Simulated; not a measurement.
# BGeP (singlet): correlated methods under varied settings at a displaced geometry (v2)

Aim: run BGeP (singlet) at one geometry under a spread of methods and options, and see what each costs and gives.

The runs use an electronic-structure code, Gaussian basis; the settings change from run to run.

36 further runs of the same task are left out: 1 for a known fault of the program, 21 that didn't finish, 14 set aside as unsound or not needed.

### Step 1. What is computed

The geometry is a PBE0/def2-TZVP stationary point (not a proven minimum) with its atoms shifted at random (size 0.100 Å). No spin-orbit coupling is included. The filled d shell of Ge may be among the frozen orbitals whatever the setting's name suggests; the logs give the count.

3 atoms, charge 0, spin multiplicity 1.

Atoms are counted from 1 here; the program's logs count them from 0.

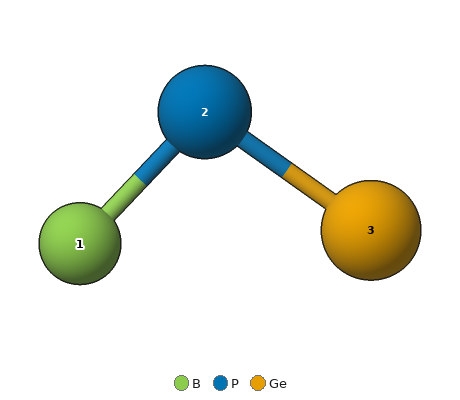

The structure; boron green, phosphorus blue, germanium amber; atoms are numbered from 1 in the order of the file.

Geometry (Å):

```xyz
3
charge 0, multiplicity 1
B     0.1007   -1.1348    2.0523
P    -0.0642    0.5755    1.2214
Ge    0.0124   -0.0765   -0.8263
```

### Step 2. NEVPT2(2,3)/6-31G

in.yaml reads:

```yaml
crystal:
  periodic: [false, false, false]
  atoms:
    - {symbol: B, position_ang: [0.100656, -1.134783, 2.052311]}
    - {symbol: P, position_ang: [-0.064218, 0.575542, 1.221443]}
    - {symbol: Ge, position_ang: [0.012402, -0.076522, -0.826269]}
basis:
  gaussian: {orbitals: 6-31G}
correlation: {method: sc_nevpt2, electrons: outside_noble_gas, active_space: {window: {electrons: 2, orbitals: 3}, states: [{multiplicity: 1, weights: [1, 1, 1]}, {multiplicity: 3, weights: [1]}]}}
```

Launch:

```
$ dft run in.yaml --threads 1 --pin off --events-out ev --progress --plain --max-ram 2393MiB
```

Output:

```text
Functional definition: HF
  name "HF"
  cite "Fock, Z. Phys. 61, 126 (1930) doi:10.1007/BF01340294"
  parent pbe
  exchange = exact_x
  correlation = 0
918 factors; integrals over basis functions are off by at most 2.0e-7 eV
mean field evaluation 1: about -66401.6228 eV, gradient 1.4e1 eV
mean field evaluation 2: about -66401.6938 eV, gradient 1.5e1 eV
mean field evaluation 4: about -66402.7373 eV, gradient 2.2e0 eV
mean field evaluation 8: about -66402.8252 eV, gradient 2.7e-1 eV
mean field evaluation 16: about -66390.9382 eV, gradient 2.8e1 eV
mean field evaluation 32: about -66400.2273 eV, gradient 6.0e0 eV
mean field evaluation 64: about -66397.6487 eV, gradient 3.0e0 eV
mean field evaluation 96: about -66396.1849 eV, gradient 3.7e0 eV
mean field -66402.82853676 eV, -2440.2589392722 hartree, gradient 2.2e-6 eV, S^2 0.000000; 8 other end points of the search recorded, 0 dependent functions left out; unrestricted orbitals would lower it
reference -66402.82853676 eV, -2440.2589392722 hartree; 26, 26 occupied and 25, 25 virtual orbitals, 918 factors
state -66402.51442680 eV, -2440.2473959441 hartree
state -66401.47493943 eV, -2440.2091954877 hartree
state -66400.84032221 eV, -2440.1858737350 hartree
state -66402.51442680 eV, -2440.2473959441 hartree; corrected -66407.07717565 eV, -2440.4150738717 hartree
state -66401.47493943 eV, -2440.2091954877 hartree; corrected -66405.46224121 eV, -2440.3557261255 hartree
state -66400.84032221 eV, -2440.1858737350 hartree; corrected -66406.14555602 eV, -2440.3808374817 hartree
state -66402.25110294 eV, -2440.2377189706 hartree
state -66402.25110294 eV, -2440.2377189706 hartree; corrected -66406.26905149 eV, -2440.3853758565 hartree
Total energy: -66406.23850609 eV, -2440.3842533338 hartree
```

Wall time 15 s (1 thread of AMD EPYC, shared host).

From the report: 5 determinants; active occupations (of the averaged states) 1.25, 0.50, 0.25.

### Step 3. CISD/cc-pVDZ

in.yaml reads:

```yaml
crystal:
  periodic: [false, false, false]
  atoms:
    - {symbol: B, position_ang: [0.100656, -1.134783, 2.052311]}
    - {symbol: P, position_ang: [-0.064218, 0.575542, 1.221443]}
    - {symbol: Ge, position_ang: [0.012402, -0.076522, -0.826269]}
basis:
  gaussian: {orbitals: cc-pVDZ}
correlation: {active_space: {ras: {orbitals: [6, 0, 33], electrons: 12, max_holes: 2, max_particles: 2}, fixed_orbitals: true}}
scf: {lower_state_search: off}
output: {forces: true}
```

The command is unchanged.

Output, shortened:

```text
Functional definition: HF
  name "HF"
  cite "Fock, Z. Phys. 61, 126 (1930) doi:10.1007/BF01340294"
  parent pbe
[...]
655 factors; integrals over basis functions are off by at most 9.9e-4 eV
[...]
mean field -66413.10029944 eV, -2440.6364195883 hartree, gradient 1.4e-6 eV, S^2 0.000000; 0 other end points of the search recorded, 0 dependent functions left out
reference -66413.10029944 eV, -2440.6364195883 hartree; 26, 26 occupied and 33, 33 virtual orbitals, 655 factors
state -66419.84700426 eV, -2440.8843564173 hartree
[...]
Total energy: -66419.84700426 eV, -2440.8843564173 hartree
Atom 0 at     0.100656    -1.134783     2.052311 Å, force     0.040947    -0.422990     0.176030 eV/Å
Atom 1 at    -0.064218     0.575542     1.221443 Å, force    -0.035011     0.376293    -0.399940 eV/Å
Atom 2 at     0.012402    -0.076522    -0.826269 Å, force    -0.005937     0.046697     0.223910 eV/Å
Dipole moment:    -0.017284     0.212005    -0.644766 e Å
Checks for a lower state left out: starts, cluster_reference, orbital_swaps, neighbouring_geometries, increment
```

It took 8.5 s on 1 thread of AMD EPYC, shared host.

From the report: 28,953 determinants.

### Step 4. CCSDT(Q)/B on RHF/STO-3G

in.yaml reads:

```yaml
crystal:
  periodic: [false, false, false]
  atoms:
    - {symbol: B, position_ang: [0.100656, -1.134783, 2.052311]}
    - {symbol: P, position_ang: [-0.064218, 0.575542, 1.221443]}
    - {symbol: Ge, position_ang: [0.012402, -0.076522, -0.826269]}
basis:
  gaussian: {orbitals: STO-3G, point_charges: [{charge: -0.50, position_ang: [4.930, -0.966, 0.161]}]}
magnetization: {spin_polarized: false}
correlation: {method: ccsdt_q_b, electrons: all}
```

Same command.

Output, shortened:

```text
Functional definition: HF
  name "HF"
  cite "Fock, Z. Phys. 61, 126 (1930) doi:10.1007/BF01340294"
  parent pbe
[...]
468 factors; integrals over basis functions are off by at most 4.0e-8 eV
[...]
mean field -65655.97209180 eV, -2412.8124711575 hartree, gradient 7.2e-6 eV, S^2 0.000000; 1 other end points of the search recorded, 0 dependent functions left out; unrestricted orbitals would lower it
[...]
reference -65655.97209180 eV, -2412.8124711575 hartree; 26, 26 occupied and 6, 6 virtual orbitals, 468 factors
second order -3.61071121 eV of doubles, -0.00000000 eV of singles
cycle   1  -3.73324886 eV  change   -1.2e-1 eV  update   1.9e-1
[...]
cycle  29  -4.87725306 eV  change    3.4e-7 eV  update   5.8e-6
perturbative correction -0.01467786 eV, -0.0005394015 hartree
Total energy: -65660.86402273 eV, -2412.9922463030 hartree
```

Wall time 39 s (1 thread of AMD EPYC, shared host); peak memory 0.32 GiB.

From the report: correlation -4.8919 eV; T1 0.039; largest double amplitude 0.16.

### Step 5. CASSCF(10,7)/cc-pVDZ

in.yaml reads:

```yaml
crystal:
  periodic: [false, false, false]
  atoms:
    - {symbol: B, position_ang: [0.100656, -1.134783, 2.052311]}
    - {symbol: P, position_ang: [-0.064218, 0.575542, 1.221443]}
    - {symbol: Ge, position_ang: [0.012402, -0.076522, -0.826269]}
basis:
  gaussian: {orbitals: cc-pVDZ, point_charges: [{charge: 1.00, position_ang: [4.159, -0.694, 0.625]}]}
hamiltonian: {pseudopotentials: {relativity: scalar}}
correlation: {active_space: {window: {electrons: 10, orbitals: 7}}}
scf: {lower_state_search: off}
output: {forces: true}
```

Same command.

Output, shortened:

```text
Functional definition: HF
  name "HF"
  cite "Fock, Z. Phys. 61, 126 (1930) doi:10.1007/BF01340294"
  parent pbe
[...]
655 factors; integrals over basis functions are off by at most 9.6e-4 eV
[...]
mean field -66898.96470960 eV, -2458.4916073310 hartree, gradient 1.7e-6 eV, S^2 0.000000; 0 other end points of the search recorded, 0 dependent functions left out
reference -66898.96470960 eV, -2458.4916073310 hartree; 26, 26 occupied and 33, 33 virtual orbitals, 655 factors
state -66900.06430294 eV, -2458.5320166408 hartree
[...]
Total energy: -66900.06430294 eV, -2458.5320166408 hartree
Relativity: scalar
Atom 0 at     0.100656    -1.134783     2.052311 Å, force     0.163377    -0.433198     0.187159 eV/Å
Atom 1 at    -0.064218     0.575542     1.221443 Å, force     0.009918     0.453445    -0.128803 eV/Å
Atom 2 at     0.012402    -0.076522    -0.826269 Å, force    -0.095382    -0.009312    -0.143039 eV/Å
Dipole moment:    -0.343800     0.282332    -0.528578 e Å
Checks for a lower state left out: stability, starts, cluster_reference, orbital_swaps, neighbouring_geometries, increment
```

Wall time 10 s (1 thread of AMD EPYC, shared host).

From the report: 441 determinants; active occupations 2.00, 2.00, 1.99, 1.95, 1.93, 0.08, 0.05.

### Step 6. BCCD on RHF/def2-SVPD

in.yaml reads:

```yaml
crystal:
  periodic: [false, false, false]
  atoms:
    - {symbol: B, position_ang: [0.100656, -1.134783, 2.052311]}
    - {symbol: P, position_ang: [-0.064218, 0.575542, 1.221443]}
    - {symbol: Ge, position_ang: [0.012402, -0.076522, -0.826269]}
basis:
  gaussian: {orbitals: def2-SVPD, fitting: {mean_field: def2-universal-jkfit}}
magnetization: {spin_polarized: false}
correlation: {method: bccd, electrons: outside_noble_gas}
scf: {lower_state_search: full}
output: {forces: true}
```

The command is unchanged.

Output, shortened:

```text
Functional definition: HF
  name "HF"
  cite "Fock, Z. Phys. 61, 126 (1930) doi:10.1007/BF01340294"
  parent pbe
[...]
469 factors; integrals over basis functions are off by at most 1.3e-1 eV
[...]
mean field -66403.18586426 eV, -2440.2720708158 hartree, gradient 3.3e-6 eV, S^2 0.000000; 4 other end points of the search recorded, 0 dependent functions left out; unrestricted orbitals would lower it
determinant -66403.18586426 eV, -2440.2720708158 hartree, with singles and doubles -66411.16639411 eV, -2440.5653498782 hartree
determinant -66397.64792064 eV, -2440.0685551415 hartree, with singles and doubles -66405.87606705 eV, -2440.3709339446 hartree
20 core orbitals not correlated: weight in the atoms' cores, before any rotation towards them, 1.000 or more for the frozen orbitals, at most 0.000 for the correlated occupied ones
reference -66403.18586426 eV, -2440.2720708158 hartree; 6, 6 occupied and 56, 56 virtual orbitals, 469 factors
second order -6.99531364 eV of doubles, -0.00000000 eV of singles
cycle   1  -7.91665351 eV  change   -1.0e-1 eV  update   3.5e-2
[...]
cycle  15  -7.92617376 eV  change   -9.1e-7 eV  update   2.0e-6
WARN: the results are in doubt because among natural orbitals full CI differs from the method by -0.101 eV
[...]
Total energy: -66411.11203802 eV, -2440.5633523288 hartree
Atom 0 at     0.100656    -1.134783     2.052311 Å, force     0.019198    -0.198718     0.089294 eV/Å
Atom 1 at    -0.064218     0.575542     1.221443 Å, force    -0.018503     0.193742    -0.123916 eV/Å
Atom 2 at     0.012402    -0.076522    -0.826269 Å, force    -0.000695     0.004976     0.034622 eV/Å
Dipole moment:    -0.018744     0.225985    -0.632216 e Å
In doubt: among natural orbitals full CI differs from the method by -0.101 eV
```

Run time: 33 s. Hardware: 1 thread of AMD EPYC, shared host.

From the report: correlation -7.9262 eV; largest double amplitude 0.08. The program marks this result as in doubt; its last lines say why.

### Step 7. MP2 on RHF/STO-3G

in.yaml reads:

```yaml
crystal:
  periodic: [false, false, false]
  atoms:
    - {symbol: B, position_ang: [0.100656, -1.134783, 2.052311]}
    - {symbol: P, position_ang: [-0.064218, 0.575542, 1.221443]}
    - {symbol: Ge, position_ang: [0.012402, -0.076522, -0.826269]}
basis:
  gaussian: {orbitals: STO-3G}
magnetization: {spin_polarized: false}
correlation: {method: mp2, electrons: outside_noble_gas}
output: {forces: true}
```

Same command.

Output, shortened:

```text
Functional definition: HF
  name "HF"
  cite "Fock, Z. Phys. 61, 126 (1930) doi:10.1007/BF01340294"
  parent pbe
[...]
335 factors; integrals over basis functions are off by at most 9.9e-5 eV
[...]
mean field -65655.91201372 eV, -2412.8102633286 hartree, gradient 6.0e-6 eV, S^2 0.000000; 3 other end points of the search recorded, 0 dependent functions left out; unrestricted orbitals would lower it
20 core orbitals not correlated, not the lowest: weight in the atoms' cores, before any rotation towards them, 0.972 or more for the frozen orbitals, at most 0.016 for the correlated occupied ones
reference -65655.91201372 eV, -2412.8102633286 hartree; 6, 6 occupied and 6, 6 virtual orbitals, 335 factors
second order -3.51270382 eV of doubles, -0.00000000 eV of singles
[...]
Total energy: -65659.42471754 eV, -2412.9393528131 hartree
Atom 0 at     0.100656    -1.134783     2.052311 Å, force    -0.053475     0.565377    -0.451189 eV/Å
Atom 1 at    -0.064218     0.575542     1.221443 Å, force     0.140390    -1.282125    -2.262703 eV/Å
Atom 2 at     0.012402    -0.076522    -0.826269 Å, force    -0.086916     0.716748     2.713892 eV/Å
Dipole moment:    -0.022210     0.232553    -0.148725 e Å
```

It took 3 s on 1 thread of AMD EPYC, shared host.

### Step 8. BCCD/cc-pVDZ

Changes to in.yaml since step 7:

```diff
@@ -7,5 +7,6 @@
 basis:
-  gaussian: {orbitals: STO-3G}
+  gaussian: {orbitals: cc-pVDZ}
 magnetization: {spin_polarized: false}
-correlation: {method: mp2, electrons: outside_noble_gas}
+hamiltonian: {xc: {name: PBE0}}
+correlation: {method: bccd, electrons: outside_noble_gas}
 output: {forces: true}
```

Same command.

Output, shortened:

```text
Functional definition: PBE0
  name "PBE0"
  cite "Adamo & Barone, J. Chem. Phys. 110, 6158 (1999) doi:10.1063/1.478522"
  cite "Perdew, Burke & Ernzerhof, Phys. Rev. Lett. 77, 3865 (1996) doi:10.1103/PhysRevLett.77.3865"
  parent pbe
[...]
655 factors; integrals over basis functions are off by at most 9.9e-4 eV
[...]
mean field -66467.21156399 eV, -2442.6249718826 hartree, gradient 2.7e-6 eV, S^2 0.000000; 0 other end points of the search recorded, 0 dependent functions left out; unrestricted orbitals would lower it
20 core orbitals not correlated: weight in the atoms' cores, before any rotation towards them, 0.999 or more for the frozen orbitals, at most 0.000 for the correlated occupied ones
reference -66412.43370631 eV, -2440.6119227425 hartree; 6, 6 occupied and 33, 33 virtual orbitals, 655 factors
second order -7.60146330 eV of doubles, -0.29187450 eV of singles
cycle   1  -7.59138245 eV  change    2.9e-1 eV  update   1.7e-1
[...]
cycle  17  -8.18729090 eV  change   -1.8e-6 eV  update   1.4e-6
[...]
Total energy: -66420.62099721 eV, -2440.9128001336 hartree
Atom 0 at     0.100656    -1.134783     2.052311 Å, force     0.045937    -0.477021     0.239895 eV/Å
Atom 1 at    -0.064218     0.575542     1.221443 Å, force    -0.045054     0.468444    -0.245428 eV/Å
Atom 2 at     0.012402    -0.076522    -0.826269 Å, force    -0.000883     0.008577     0.005534 eV/Å
Dipole moment:    -0.015641     0.191349    -0.574851 e Å
```

Wall time 14 s (1 thread of AMD EPYC, shared host).

From the report: correlation -8.1873 eV; largest double amplitude 0.09.

### Step 9. CISD/6-31G*

in.yaml reads:

```yaml
crystal:
  periodic: [false, false, false]
  atoms:
    - {symbol: B, position_ang: [0.100656, -1.134783, 2.052311]}
    - {symbol: P, position_ang: [-0.064218, 0.575542, 1.221443]}
    - {symbol: Ge, position_ang: [0.012402, -0.076522, -0.826269]}
basis:
  gaussian: {orbitals: "6-31G*"}
correlation: {active_space: {ras: {orbitals: [11, 0, 43], electrons: 22, max_holes: 2, max_particles: 2}, fixed_orbitals: true}}
scf: {lower_state_search: full}
output: {forces: true}
```

Same command.

Output, shortened:

```text
Functional definition: HF
  name "HF"
  cite "Fock, Z. Phys. 61, 126 (1930) doi:10.1007/BF01340294"
  parent pbe
[...]
617 factors; integrals over basis functions are off by at most 7.1e-4 eV
[...]
mean field -66405.40391067 eV, -2440.3535825177 hartree, gradient 6.4e-6 eV, S^2 0.000000; 7 other end points of the search recorded, 0 dependent functions left out
reference -66405.40391067 eV, -2440.3535825177 hartree; 26, 26 occupied and 43, 43 virtual orbitals, 617 factors
state -66415.57441477 eV, -2440.7273416497 hartree
[...]
Total energy: -66415.57441477 eV, -2440.7273416497 hartree
Atom 0 at     0.100656    -1.134783     2.052311 Å, force     0.029183    -0.297367     0.055559 eV/Å
Atom 1 at    -0.064218     0.575542     1.221443 Å, force    -0.013063     0.171724    -0.683304 eV/Å
Atom 2 at     0.012402    -0.076522    -0.826269 Å, force    -0.016121     0.125643     0.627745 eV/Å
Dipole moment:    -0.009419     0.128394    -0.570661 e Å
```

Run time: 44 s. Hardware: 1 thread of AMD EPYC, shared host; peak memory 0.38 GiB.

From the report: 166,562 determinants.

### Step 10. BCCD on RHF/6-31G*

in.yaml reads:

```yaml
crystal:
  periodic: [false, false, false]
  atoms:
    - {symbol: B, position_ang: [0.100656, -1.134783, 2.052311]}
    - {symbol: P, position_ang: [-0.064218, 0.575542, 1.221443]}
    - {symbol: Ge, position_ang: [0.012402, -0.076522, -0.826269]}
basis:
  gaussian: {orbitals: "6-31G*"}
magnetization: {spin_polarized: false}
correlation: {method: bccd, electrons: valence}
output: {forces: true}
```

Same command.

Output, shortened:

```text
Functional definition: HF
  name "HF"
  cite "Fock, Z. Phys. 61, 126 (1930) doi:10.1007/BF01340294"
  parent pbe
[...]
617 factors; integrals over basis functions are off by at most 7.1e-4 eV
[...]
mean field -66405.40391067 eV, -2440.3535825177 hartree, gradient 6.4e-6 eV, S^2 0.000000; 7 other end points of the search recorded, 0 dependent functions left out; unrestricted orbitals would lower it
determinant -66405.40391067 eV, -2440.3535825177 hartree, with singles and doubles -66417.26792498 eV, -2440.7895770017 hartree
determinant -66399.75866162 eV, -2440.1461234418 hartree, with singles and doubles -66411.89667540 eV, -2440.5921872208 hartree
15 core orbitals not correlated: weight in the atoms' cores, before any rotation towards them, 1.000 or more for the frozen orbitals, at most 0.000 for the correlated occupied ones
reference -66405.40391067 eV, -2440.3535825177 hartree; 11, 11 occupied and 43, 43 virtual orbitals, 617 factors
second order -11.33280411 eV of doubles, -0.00000000 eV of singles
cycle   1  -11.80084000 eV  change    6.3e-2 eV  update   3.5e-2
[...]
cycle  15  -11.80456681 eV  change   -2.1e-6 eV  update   2.0e-6
WARN: the results are in doubt because among natural orbitals full CI differs from the method by -0.123 eV
[...]
Total energy: -66417.20847748 eV, -2440.7873923466 hartree
Atom 0 at     0.100656    -1.134783     2.052311 Å, force     0.031267    -0.322548     0.126806 eV/Å
Atom 1 at    -0.064218     0.575542     1.221443 Å, force    -0.019299     0.224576    -0.512860 eV/Å
Atom 2 at     0.012402    -0.076522    -0.826269 Å, force    -0.011968     0.097972     0.386054 eV/Å
Dipole moment:    -0.006983     0.097049    -0.454746 e Å
In doubt: among natural orbitals full CI differs from the method by -0.123 eV
```

Wall time 26 s (1 thread of AMD EPYC, shared host).

From the report: correlation -11.8046 eV; largest double amplitude 0.09. The program marks this result as in doubt; its last lines say why.

### Step 11. All runs side by side

 † marks a result that the program doubts.

```tsv
level	correlated	functions	energy (eV)	time
NEVPT2(2,3)/6-31G (mean of several states)	outside noble gas	51	-66406.2385	15 s
CISD/cc-pVDZ	outside noble gas	59	-66419.8470	8.5 s
CCSDT(Q)/B on RHF/STO-3G (beside a point charge)	all	32	-65660.8640	39 s
CASSCF(10,7)/cc-pVDZ (beside a point charge, relativity set)		59	-66900.0643	10 s
BCCD on RHF/def2-SVPD †	outside noble gas	82	-66411.1120	33 s
MP2 on RHF/STO-3G	outside noble gas	32	-65659.4247	3 s
BCCD/cc-pVDZ (on PBE0 orbitals)	outside noble gas	59	-66420.6210	14 s
CISD/6-31G*	valence	69	-66415.5744	44 s
BCCD on RHF/6-31G* †	valence	69	-66417.2085	26 s
```

### Step 12. What came out

| quantity | value |
| --- | --- |
| runs | 9 |
| quickest | MP2 on RHF/STO-3G, 3 s |
| slowest | CISD/6-31G*, 44 s |

Total energies in different bases, with other cores or another treatment of relativity can't be set against each other. CISD/6-31G* took 15 times as long as MP2 on RHF/STO-3G; the jobs differ in more than the method.
